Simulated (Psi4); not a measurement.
# Si2H6 (disilane), step by step

We compute a structure relaxation (singlet Si2H6, PBE0/def2-SVPD), then the energy (doublet [Si2H6]+, UPBE0/def2-SVPD), then a geometry optimisation (doublet [Si2H6]+, UPBE0/def2-SVPD), then the energy (doublet [Si2H6]−, UPBE0/def2-SVPD), then a structure relaxation (doublet [Si2H6]−, UPBE0/def2-SVPD) of H6Si2. 

The calculation is run with Psi4 1.11.

**Measured values to compare with.**

NIST CCCBDB quotes, for the gas: adiabatic ionisation energy 9.74 eV.

The results are compared with them further down.

## Step 1: The molecule

The species is Si2H6 (8 atoms), meant as a singlet with charge 0. SMILES: `[SiH3][SiH3]`. Geometry: relaxed at PBE0-D4/def2-TZVP. The run starts from this shape.

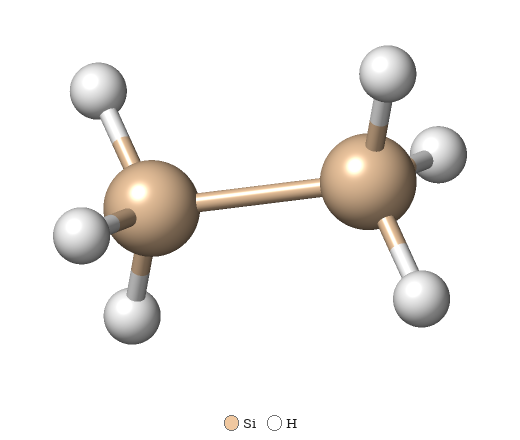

Viewed from a chosen angle; silicon light orange, hydrogen white.

## Step 2: A geometry optimisation at PBE0/def2-SVPD (density fitting) (run 1)

The input, input.dat:

```
memory 1.6 GB

molecule m {
  Si
  Si 1 R2
  H 1 R3 2 A3
  H 1 R4 3 A4 2 D4
  H 1 R5 4 A5 3 D5
  H 2 R6 1 A6 4 D6
  H 2 R7 6 A7 1 D7
  H 2 R8 6 A8 7 D8

  R2 = 2.338474
  R3 = 1.487642
  A3 = 110.27517
  R4 = 1.487603
  A4 = 108.6533
  D4 = -120.97328
  R5 = 1.487604
  A5 = 108.65663
  D5 = 118.054
  R6 = 1.487563
  A6 = 110.27548
  D6 = 179.84798
  R7 = 1.487654
  A7 = 108.65434
  D7 = 120.97376
  R8 = 1.48759
  A8 = 108.6583
  D8 = 118.05217
  units angstrom
  symmetry c1
}

set {
  basis def2-SVPD
}

e, wfn = opt("pbe0", return_wfn=True)
print_variables()
```

The run is started by

```
$ psi4 -n 1 input.dat output.dat
```

output.dat:

```text
[...]
  Running in c1 symmetry.
[...]
  Nuclear repulsion =   90.773086010149129
[...]
  Multiplicity = 1
[...]
  Nalpha       = 17
  Nbeta        = 17
[...]
    Number of basis functions: 96
[...]
   @DF-RKS iter   1:  -582.10195859510327   -4.28318e-01   2.22216e-03 DIIS/ADIIS
[...]
   @DF-RKS iter   6:  -582.13849530799064   -2.48974e-11   1.43779e-09 DIIS
[...]
    Orbital Energies [Eh]
    ---------------------
    Doubly Occupied:
       1A    -66.242935     2A    -66.242917     3A     -5.334850
       4A     -5.334791     5A     -3.672155     6A     -3.671752
       7A     -3.671752     8A     -3.671715     9A     -3.671715
      10A     -3.671603    11A     -0.584072    12A     -0.519441
      13A     -0.375534    14A     -0.375531    15A     -0.350150
      16A     -0.350148    17A     -0.308734
[...]
  @DF-RKS Final Energy:  -582.13849530799064
   => Energetics <=
    Nuclear Repulsion Energy =             90.4131076230003998
    One-Electron Energy =                -985.5892137417315553
    Two-Electron Energy =                 346.0878251785978819
    DFT Exchange-Correlation Energy =     -33.0502143678573717
    Empirical Dispersion Energy =           0.0000000000000000
    VV10 Nonlocal Energy =                  0.0000000000000000
    Total Energy =                       -582.1384953079906381
[...]
 Multipole Moments:
 ------------------------------------------------------------------------------------
     Multipole            Electronic (a.u.)      Nuclear  (a.u.)        Total (a.u.)
 ------------------------------------------------------------------------------------
 L = 1.  Multiply by 2.5417464519 to convert [e a0] to [Debye]
 Dipole X            :         -0.0000220            0.0000133           -0.0000087
 Dipole Y            :         -0.0000255            0.0000184           -0.0000070
 Dipole Z            :          0.0000043           -0.0000027            0.0000016
 Magnitude           :                                                    0.0000113
[...]
  -Total Gradient:
     Atom            X                  Y                   Z
    ------   -----------------  -----------------  -----------------
       1        0.000000115440    -0.000000855565     0.000370643976
       2       -0.000001250232     0.000000485732    -0.000370817198
       3       -0.000001065493     0.000215543886    -0.000068045551
       4        0.000186944731    -0.000105317339    -0.000068538691
       5       -0.000185511787    -0.000108106300    -0.000069242598
       6       -0.000185148213     0.000110325135     0.000068141581
       7        0.000186536735     0.000104553759     0.000069844767
       8       -0.000000742032    -0.000216655708     0.000068018974
[...]
    Final optimized geometry and variables:
    Molecular point group: c1
    Full point group: C1
    Geometry (in Angstrom), charge = 0, multiplicity = 1:
    SI
    SI            1          R2
    H             1          R3      2          A3
    H             1          R4      3          A4      2          D4
    H             1          R5      4          A5      3          D5
    H             2          R6      1          A6      4          D6
    H             2          R7      6          A7      1          D7
    H             2          R8      6          A8      7          D8
    A3        =  110.2870777635
    A4        =  108.6428460304
[...]
```

On the terminal:

```text
Optimizer: Optimization complete!
```

Wall time 13 s (1 thread of Intel Xeon Platinum 8488C (Sapphire Rapids), shared host); peak memory 0.71 GiB.

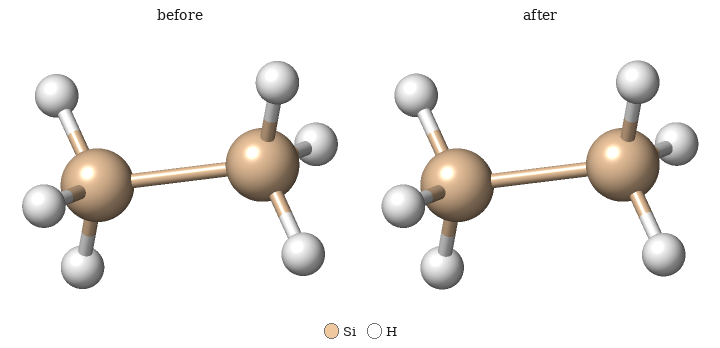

Before and after, at one scale.

After the run. Bond lengths: Si1–Si2 2.346 Å, Si1–H3 1.495 Å, Si1–H4 1.495 Å, Si1–H5 1.495 Å, Si2–H6 1.495 Å, Si2–H7 1.495 Å, Si2–H8 1.495 Å. Some angles: Si1–Si2–H6 110.3°, Si1–Si2–H7 110.3°, Si1–Si2–H8 110.3°, Si2–Si1–H3 110.3°, Si2–Si1–H4 110.3°, Si2–Si1–H5 110.3°, H6–Si2–H7 108.6°, H6–Si2–H8 108.6°, H7–Si2–H8 108.6°, H3–Si1–H4 108.6°.

## Step 3: The doublet cation: the energy at UPBE0/def2-SVPD (density fitting) (run 2)

The input, h6si2.inp:

```
memory 1600 MB

molecule system {
  1 2
  Si    -0.341614     0.491774    -1.008062
  Si     0.364616    -0.505976     0.994159
  H      0.838638     0.952235    -1.802348
  H     -1.118081    -0.487150    -1.829473
  H     -1.213634     1.671794    -0.719893
  H      1.143230     0.472211     1.814418
  H      1.234611    -1.687489     0.705989
  H     -0.815736    -0.964219     1.789584
  symmetry c1
}

set {
  reference uks
}

energy_value, wavefunction = energy("pbe0/def2-SVPD", return_wfn=True)
```

The run is started by

```
$ psi4 -n 1 h6si2.inp h6si2.out
```

h6si2.out:

```text
[...]
  Running in c1 symmetry.
[...]
  Nuclear repulsion =   90.413113003523819
[...]
  Multiplicity = 2
[...]
  Nalpha       = 17
  Nbeta        = 16
[...]
    Number of basis functions: 96
[...]
   @DF-UKS iter   1:  -581.74018212235512   -8.21970e-02   1.31201e-03 DIIS/ADIIS
[...]
   @DF-UKS iter   6:  -581.75166822494225   -4.70892e-07   9.55574e-07 DIIS
[...]
   @S^2 Observed:                7.528581770E-01
[...]
    Orbital Energies [Eh]
    ---------------------
    Alpha Occupied:
       1A    -66.502748     2A    -66.502730     3A     -5.594665
       4A     -5.594602     5A     -3.938462     6A     -3.937855
       7A     -3.928593     8A     -3.928593     9A     -3.928554
      10A     -3.928554    11A     -0.845484    12A     -0.753280
      13A     -0.603553    14A     -0.603550    15A     -0.583537
      16A     -0.574272    17A     -0.574269
    Alpha Virtual:
      18A     -0.216782    19A     -0.216780    20A     -0.195792
      21A     -0.172996    22A     -0.150920    23A     -0.150918
      24A     -0.120807    25A     -0.088205    26A     -0.066744
[...]
  @DF-UKS Final Energy:  -581.75166822494225
   => Energetics <=
    Nuclear Repulsion Energy =             90.4131130035238186
    One-Electron Energy =                -977.1239988018469376
    Two-Electron Energy =                 337.7850092476405166
    DFT Exchange-Correlation Energy =     -32.8257916742596194
    Empirical Dispersion Energy =           0.0000000000000000
    VV10 Nonlocal Energy =                  0.0000000000000000
    Total Energy =                       -581.7516682249422502
[...]
 Multipole Moments:
 ------------------------------------------------------------------------------------
     Multipole            Electronic (a.u.)      Nuclear  (a.u.)        Total (a.u.)
 ------------------------------------------------------------------------------------
 L = 1.  Multiply by 2.5417464519 to convert [e a0] to [Debye]
 Dipole X            :         -0.0000263            0.0000186           -0.0000077
 Dipole Y            :          0.0000214           -0.0000101            0.0000112
 Dipole Z            :          0.0000223           -0.0000118            0.0000105
 Magnitude           :                                                    0.0000172
[...]
```

It took 6.9 s on 1 thread of Intel Xeon Platinum 8488C (Sapphire Rapids), shared host; peak memory 0.67 GiB.

## Step 4: The doublet cation: a structure relaxation at UPBE0/def2-SVPD (density fitting) (run 3)

The input, run.py:

```python
import psi4

psi4.set_memory('1600 MB')
psi4.set_num_threads(1)
psi4.set_output_file('run.log', False)

m = psi4.geometry("""
1 2
Si    -0.64555690     0.92931818    -1.90496110
Si     0.68902438    -0.95615607     1.87868823
H      1.58479614     1.79946336    -3.40594410
H     -2.11286688    -0.92058008    -3.45720292
H     -2.29343588     3.15923280    -1.36040061
H      2.16039160     0.89234946     3.42875310
H      2.33307666    -3.18889205     1.33412586
H     -1.54151763    -1.82210983     3.38182364
units bohr
symmetry c1
""")

psi4.set_options({
    'basis': 'def2-SVPD',
    'reference': 'uks',
    'geom_maxiter': 50,
})

result = psi4.optimize("PBE0", molecule=m)
print(f'total energy {result:.8f} hartree = {result * 27.211386:.5f} eV')
print(m.to_string(dtype='xyz', units='Angstrom'))
for k, v in sorted(psi4.core.scalar_variables().items()):
    print(f'{k:45s} {v:18.10f}')
```

The run is started by

```
$ python run.py
```

run.log:

```text
[...]
  Running in c1 symmetry.
[...]
  Nuclear repulsion =   90.413112993757679
[...]
  Multiplicity = 2
[...]
  Nalpha       = 17
  Nbeta        = 16
[...]
    Number of basis functions: 96
[...]
WARNING  [psi4.optking.history:302] 	Change in internal coordinate of 5.85e-01 exceeds limit of 5.00e-01.
WARNING  [psi4.optking.history:307] 	Skipping Hessian update for step 1.
INFO     [psi4.optking.history:318] 	Steps to be used in Hessian update:  4 3 2
[...]
    Final optimized geometry and variables:
    Molecular point group: c1
    Full point group: C1
    Geometry (in Bohr), charge = 1, multiplicity = 2:
    SI          -0.763146177547     1.078219613677    -2.163554680553
    SI           0.763146224863    -1.078219820334     2.163554552344
    H            1.772347507472     1.708470910732    -3.176922305098
    H           -2.105173699056    -1.139437421236    -3.228364905592
    H           -2.290492857213     3.137257205680    -1.031984545048
    H            2.105274392518     1.139408211140     3.228298776769
    H            2.290396758153    -3.137336103707     1.031998212859
    H           -1.772353415355    -1.708357065872     3.176978325176
[...]
```

The script printed:

```text
Optimizer: Optimization complete!
total energy -581.78627723 hartree = -15831.21096 eV
8
1 2 H6Si2
Si                   -0.403839565568     0.570569247655    -1.144903830987
Si                    0.403839590606    -0.570569357014     1.144903763142
H                     0.937885910342     0.904083871052    -1.681154883927
H                    -1.114009946042    -0.602964316303    -1.708377135766
H                    -1.212076621240     1.660165017256    -0.546102703003
H                     1.114063230728     0.602948858985     1.708342141900
H                     1.212025767807    -1.660206768294     0.546109935697
H                    -0.937889036659    -0.904023626947     1.681184528476

CURRENT ENERGY                                   -581.7862772333
CURRENT REFERENCE ENERGY                         -581.7862772333
DD SOLVATION ENERGY                                 0.0000000000
DFT FUNCTIONAL TOTAL ENERGY                      -581.7862772333
DFT TOTAL ENERGY                                 -581.7862772333
DFT VV10 ENERGY                                     0.0000000000
DFT XC ENERGY                                     -32.8144170589
GRID ELECTRONS ALPHA                               17.0000032745
GRID ELECTRONS BETA                                16.0000017988
GRID ELECTRONS TOTAL                               33.0000050732
NUCLEAR REPULSION ENERGY                           84.9401329579
ONE-ELECTRON ENERGY                              -966.5787107104
OPTIMIZATION ITERATIONS                             8.0000000000
PCM POLARIZATION ENERGY                             0.0000000000
PE ENERGY                                           0.0000000000
SCF ITERATION ENERGY                             -581.7862772333
SCF ITERATIONS                                      5.0000000000
SCF TOTAL ENERGY                                 -581.7862772333
TWO-ELECTRON ENERGY                               332.6667175780
XC GRID RADIAL POINTS                              75.0000000000
XC GRID SPHERICAL POINTS                          302.0000000000
XC GRID TOTAL POINTS                           174470.0000000000
```

Run time: 63 s. Hardware: 1 thread of Intel Xeon Platinum 8488C (Sapphire Rapids), shared host; peak memory 0.72 GiB.

Step by step:

| step | energy from the first frame kept (eV) | largest force (eV/Å) |
| --- | --- | --- |
| 0 | 0.0000 | 3.8133 |
| 1 | -0.6767 | 2.0420 |
| 2 | -0.9120 | 0.3379 |
| 3 | -0.9306 | 0.2745 |
| 4 | -0.9405 | 0.1051 |
| 5 | -0.9416 | 0.0258 |
| 6 | -0.9417 | 0.0091 |
| 7 | -0.9418 | 0.0012 |

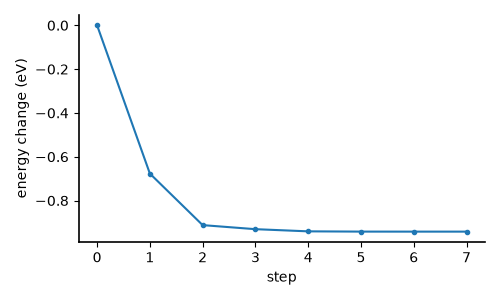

Energy along the run.

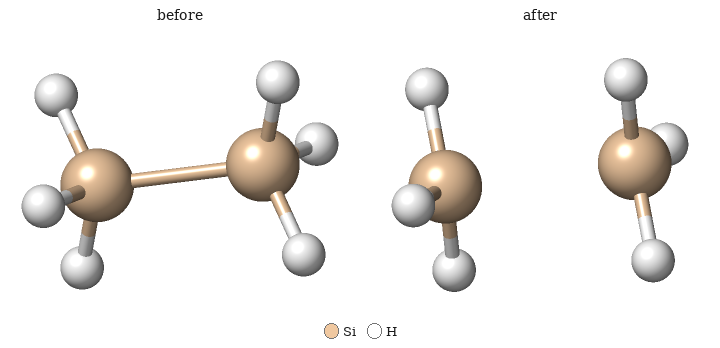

Before and after, at one scale.

After the run. Bond lengths: Si1–H3 1.483 Å, Si1–H4 1.483 Å, Si1–H5 1.483 Å, Si2–H6 1.483 Å, Si2–H7 1.483 Å, Si2–H8 1.483 Å. Angles: H3–Si1–H4 118.3°, H3–Si1–H5 118.3°, H4–Si1–H5 118.3°, H6–Si2–H7 118.3°, H6–Si2–H8 118.3°, H7–Si2–H8 118.3°. A long bond or contact: Si1–Si2 2.683 Å.

[end of part 1 of 2]
